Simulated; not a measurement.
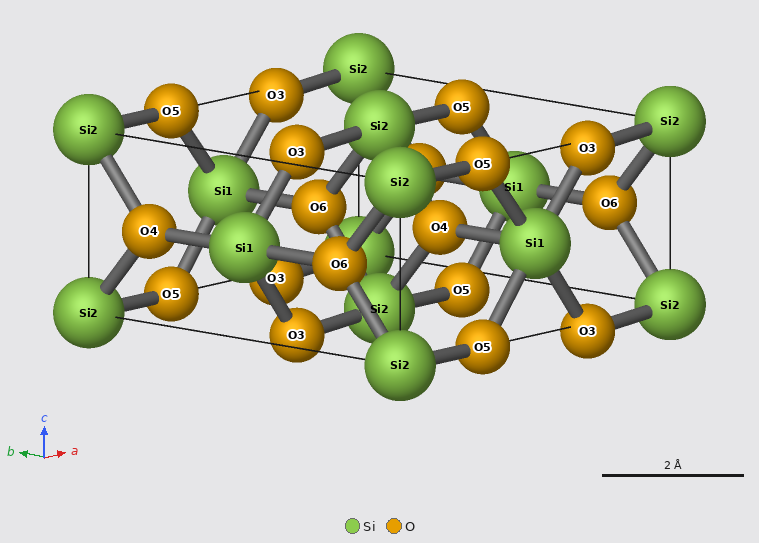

The structure (ball-and-stick view of the cell 2 times as large as that of the calculation, set on its symmetry axes, seen at an oblique angle; atoms are numbered from 1 in the order of the input).

**Single-point calculation, with input and output: SiO2**

System: SiO2 (Cm, 6 atoms in the cell).
Method: DFT LDA, scalar-relativistic, plane waves, PAW, PAW set soft_1, no spin polarisation.

The structure derives from a Materials Project entry. Figures and captions count atoms from 1; the log counts them from 0 in places.

## Input file
```yaml
crystal:
  lattice:
    - [4.1548619926, 0.0, 0.0]
    - [0.0, 4.1548619926, 0.0]
    - [0.0, 0.0, 2.6614337312]
  atoms:
    - { symbol: Si, position: [0.5, 0.5, 0.5] }
    - { symbol: Si, position: [0.0, 0.0, 0.0] }
    - { symbol: O, position: [0.6944352006, 0.6944352006, -0.0435855301] }
    - { symbol: O, position: [0.1944352006, 0.8055647994, 0.5] }
    - { symbol: O, position: [0.3055647994, 0.3055647994, 0.0] }
    - { symbol: O, position: [0.8055647994, 0.1944352006, 0.5] }
basis:
  ecutwfc: 420
kpoints:
  mp_grid: { grid: [6, 6, 8] }
hamiltonian:
  xc: lda
  pseudopotentials: { kind: paw, paw: { folder: soft_1 } }
scf:
  occupations: { method: gaussian, width: 0.05 }
output:
  forces: true
  stress: true
  eigenvalues: true
  write_density: true
  write_potential: true
  elf: true
  volumetric_format: npy
```

Hardware: 2 threads of Arm Neoverse N1, 98 GiB of memory available, shared host.

Launch command:
```bash
dft run input.yaml --threads 2 --pin off --max-ram 4096MiB --backend cpu --events-out ev --progress --plain --runs-dir out
```

## What the program printed
```
Warning: [file] the record states the generating functional pbe (its physics header spells it `PBE`), which answers neither for hamiltonian.xc's functional nor for the lda family's — results may be inconsistent (PPs are generated against a specific XC)
Warning: [file] the record states the generating functional pbe (its physics header spells it `PBE`), which answers neither for hamiltonian.xc's functional nor for the lda family's — results may be inconsistent (PPs are generated against a specific XC)
Engine: dft, aarch64-unknown-linux-gnu
Pseudopotentials: kind: paw
Pseudopotential: Si, paw, valence charge 4, recommended cutoff 420 eV (normal), [file]
Pseudopotential: O, paw, valence charge 6, recommended cutoff 420 eV (normal), [file]
Functional definition: SPW92
  exchange = slater_x
  correlation = pw_c
Crystal: 6 atoms, lattice volume = 45.944 Å³
Basis set: ecut = 420 eV, 913 PW (Γ)
Bands: 22, of which v1, the nominal top of the filled ones, is band 16 counted from 1 (15 counted from 0)
Symmetry: 2 space group operations
Space group: Cm (ITA 8), of the structure as read, at distance tolerance 3.6e-5 Å
k-points: 89 of 288 (time reversal used)
Non-local potential: Si, projectors of the file, l = 0: 2, l = 1: 2, l = 2: 1
Non-local potential: O, projectors of the file, l = 0: 2, l = 1: 2, l = 2: 1
PAW form: soft (Blöchl's): semilocal exchange-correlation on the pseudo side does not see the compensation charge
PAW frozen core: Si, regenerated for the run's functional, and the local potential with it (the file was generated under x = pbe(κ = 0.804, μ = 0.2195149727645171), c = pbe(β = 0.06672455060314922))
PAW frozen core: O, regenerated for the run's functional, and the local potential with it (the file was generated under x = pbe(κ = 0.804, μ = 0.2195149727645171), c = pbe(β = 0.06672455060314922))
PAW one-centre angular grid: Si, 110 points (default); XC on 64 Gauss nodes
PAW one-centre angular grid: O, 110 points (default); XC on 64 Gauss nodes
Initial density: superposition of atomic densities (chi_scale 0.1, normalization cell, long waves kept (reshape's long-wave potential 0.00 eV rms))
Initial wavefunctions: pseudopotential atomic-orbital guess
Functional: x = slater, c = lda
SCF iter   1: F=—  HF=-3447.446720 eV  |F-HF|=—  |Δ(HF+E_count)|=         —  Δρ=1.41e-1  dr2=7.25e0  ethr=3.10e-3  ⟨swp⟩=6.1  Hψ=10840  notcnv=0
preconditioner: auto → none  [insulator: Δε(μ)=6.898 eV  Ē_g=19.622 eV  σ=0.050 eV  W_gap=1.00  n_scr=10 (ndim 8)  ℏωp=31.0 eV  f_vac=0.000  D(μ)=0.00/eV (n_scr^D=0)  ε∞_Penn≈3.5]
SCF iter   2: F=—  HF=-3445.491223 eV  |F-HF|=—  |Δ(HF+E_count)|=    1.96e0  Δρ=6.38e-2  dr2=7.00e-1  ethr=3.10e-3  ⟨swp⟩=3.1  Hψ=4908  notcnv=0  defer=149
SCF iter   3: F=—  HF=-3445.312519 eV  |F-HF|=—  |Δ(HF+E_count)|=   1.79e-1  Δρ=2.22e-2  dr2=8.07e-2  ethr=2.19e-3  ⟨swp⟩=2.4  Hψ=3747  notcnv=0  defer=149
SCF iter   4: F=—  HF=-3445.314258 eV  |F-HF|=—  |Δ(HF+E_count)|=   1.74e-3  Δρ=1.92e-3  dr2=6.87e-4  ethr=2.52e-4  ⟨swp⟩=2.0  Hψ=2427  notcnv=0  defer=150
SCF iter   5: F=—  HF=-3445.314446 eV  |F-HF|=—  |Δ(HF+E_count)|=   1.88e-4  Δρ=7.68e-4  dr2=1.92e-4  ethr=2.15e-6  ⟨swp⟩=2.0  Hψ=3139  notcnv=0  defer=150
SCF iter   6: F=—  HF=-3445.314399 eV  |F-HF|=—  |Δ(HF+E_count)|=   4.74e-5  Δρ=1.68e-4  dr2=3.13e-6  ethr=6.00e-7  ⟨swp⟩=2.2  Hψ=2821  notcnv=0  defer=150
SCF iter   7: F=—  HF=-3445.314402 eV  |F-HF|=—  |Δ(HF+E_count)|=   2.67e-6  Δρ=5.61e-5  dr2=1.03e-6  ethr=9.77e-9  ⟨swp⟩=2.0  Hψ=3262  notcnv=0  defer=150
SCF iter   8: F=—  HF=-3445.314402 eV  |F-HF|=—  |Δ(HF+E_count)|=   2.22e-7  Δρ=1.97e-5  dr2=1.13e-7  ethr=3.22e-9  ⟨swp⟩=2.1  Hψ=2870  notcnv=0  defer=150
SCF iter   9: F=-3445.314402 eV  HF=-3445.314402 eV  |F-HF|=2.32e-9  |Δ(HF+E_count)|=   3.24e-8  Δρ=4.76e-6  dr2=4.81e-9  ethr=3.13e-10  ⟨swp⟩=15.5  Hψ=14552  notcnv=0
SCF 1 converged in 9 iterations: F = -3445.314402 eV  dr2 = 4.81e-9
  greatest PAW one-centre occupation: 0.855 electrons in one spin orbital (limit 2), on the O atom at site 2 (counted from 0), in its partial waves of l = 0
```

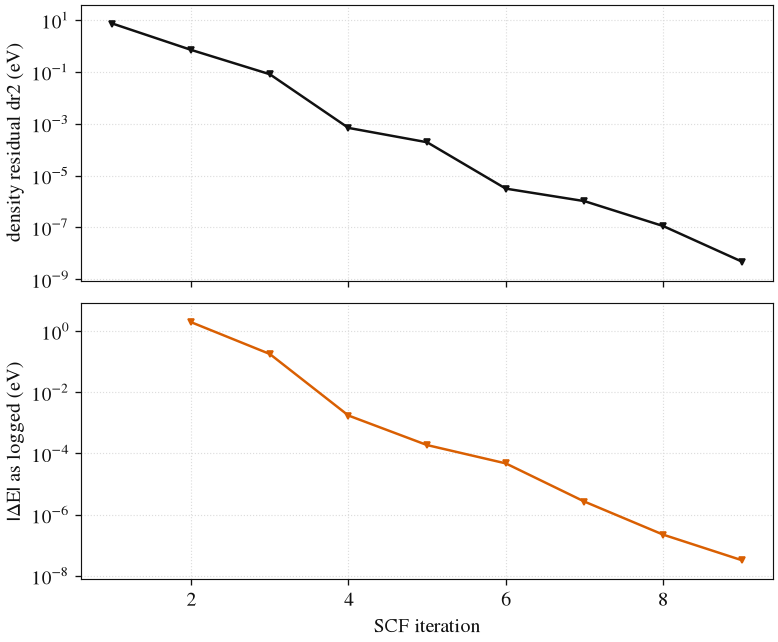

Convergence of the self-consistent field: density residual dr2 and size of the energy change against the SCF iteration. The residual falls at every step.

```
SCF converged after 9 iterations
Free energy (F): -3445.314402 eV
Harris-Foulkes:  -3445.314402 eV  (|F-HF|=2.32e-9)
Internal energy: -3445.314402 eV  (E = F + TS)
E sigma→0 (E₀):  -3445.314402 eV
Fermi energy:    13.364555 eV
--- Per-component energies (eV) ---
  E_band       = 61.376519
  E_kinetic    = 785.488305
  E_local      = -1196.557545  (includes V_loc(G=0)·N_el)
  E_nonlocal   = 260.945284
  E_hartree    = 433.770506
  E_xc         = -400.516830
  E_vxc        = -467.760628  (∫ρ·V_xc dr)
  E_paw        = -1582.009754  (= ΣΔE_a)
  E_vpaw       = -188.284869  (= ΣTr[D̂ρ^β])
  E_aug_tail   = 0.003303  (compensation charges beyond the density's cutoff)
  E_ewald      = -1746.994018
  E_core_change = 0.556347  (= ΣΔE_core)
  E_smearing   = -0.000000  (= −TS)
  E_closure    = -0.000000  (closes the sum)
  Σ components = -3445.314402   (vs F -3445.314402, Δ=0.00e0)
--- Forces (eV/Å), atoms counted from 1 ---
  atom   1  Si    -0.31470514    -0.31470514    -1.24415406
  atom   2  Si    -0.01138661    -0.01138661    -0.15406638
  atom   3  O      0.32101978     0.32101978     2.35908214
  atom   4  O     -0.00299593     0.00694862    -0.49266060
  atom   5  O      0.00111893     0.00111893     0.02444441
  atom   6  O      0.00694862    -0.00299593    -0.49266060
  max |Σ_I F_I| component: 1.51e-5 eV/Å
--- Stress (GPa, compression-positive) ---
        1.342725       0.831644       1.324282
        0.831644       1.342725       1.324282
        1.324282       1.324282       0.841022
  P = ⅓ Tr σ = 1.1755 GPa (11.755 kbar)
--- Band table (eV; the first three rows and the last of 89) ---
  k-point 0: bands = ["-12.0814", "-8.2863", "-8.2720", "-7.9906", "-0.5443", "3.8310", "3.8843", "3.9543", "4.9752", "5.2767", "7.2478", "7.2506", "7.8954", "9.5698", "9.5935", "10.4798", "16.2493", "16.9690", "18.7845", "18.8654", "21.2346", "21.9219"]
  k-point 1: bands = ["-11.8690", "-8.1802", "-8.1603", "-7.9631", "-0.4724", "3.9561", "4.0596", "4.1863", "4.4325", "4.9815", "6.5505", "6.5557", "7.2188", "9.4133", "9.4263", "10.2806", "16.9428", "18.0728", "19.6620", "19.7597", "20.5936", "22.6931"]
  k-point 2: bands = ["-11.2578", "-8.0494", "-7.8716", "-7.8550", "-0.3201", "3.4912", "3.8031", "4.5439", "4.5666", "4.8584", "5.1305", "5.1819", "6.0626", "8.9220", "8.9253", "9.6499", "18.0049", "20.0341", "20.6127", "21.5962", "21.6478", "23.6452"]
  k-point 88: bands = ["-8.9064", "-8.8817", "-7.6904", "-7.6650", "-0.5401", "-0.4351", "2.0585", "2.0602", "5.6131", "5.8676", "5.8858", "6.1200", "8.6712", "8.6863", "8.8415", "8.8894", "17.5853", "17.7106", "21.2206", "21.3416", "21.9822", "21.9963"]
```

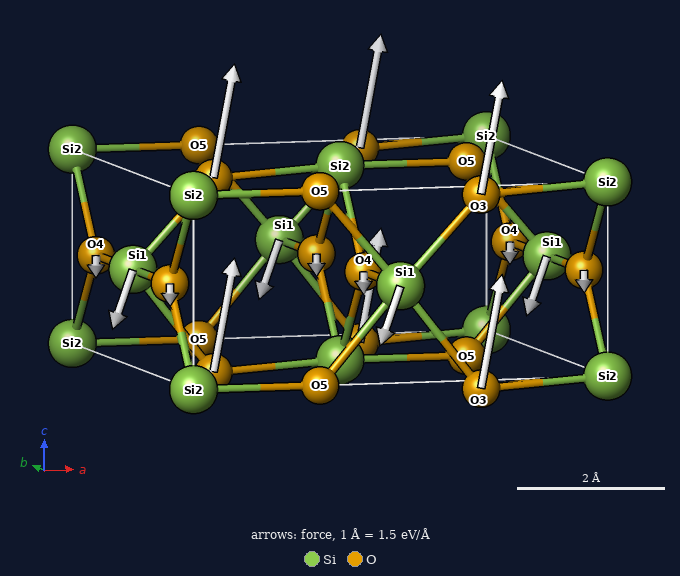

Forces on the atoms as white arrows (ball-and-stick view of the cell 2 times as large as that of the calculation, set on its symmetry axes, seen slightly off an axis; atoms are numbered from 1 in the order of the input); the smallest are left out. The largest act on O3 (2.40 eV/Å); Si1 (1.32 eV/Å). The geometry is not a stationary point of this energy.

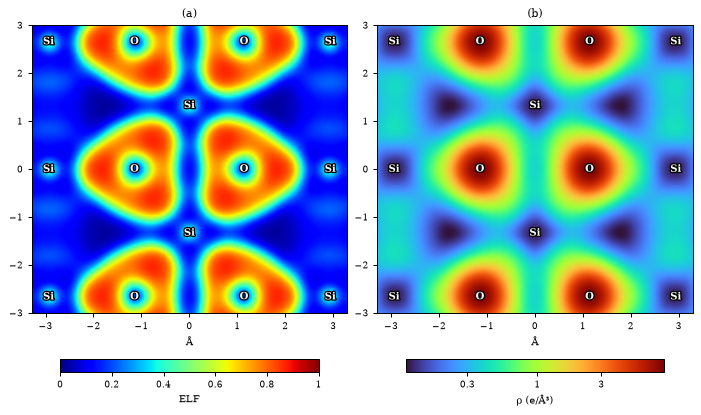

(a) ELF; (b) valence electron density on the (100) plane of the conventional cell. Atoms in the plane: Si and O. Away from the nuclei the density in this plane falls to 0.1 e/Å³ at its lowest. The fields are those of the smooth PAW valence density.

## Summary

```csv
quantity,value
outcome,converged
space group (tolerance 0.01 Å),Cm (8)
electrons treated,32
free energy,−3445.3144 eV
Fermi energy,13.365 eV
gap on the k-point mesh,5.77 eV
pressure,1.18 GPa
largest force (length of the vector),2.402 eV/Å
wall time,13 s (CPU time 26 s)
peak memory,0.36 GiB
```

## Remarks

Warnings of the run: the PAW datasets were made with another functional.
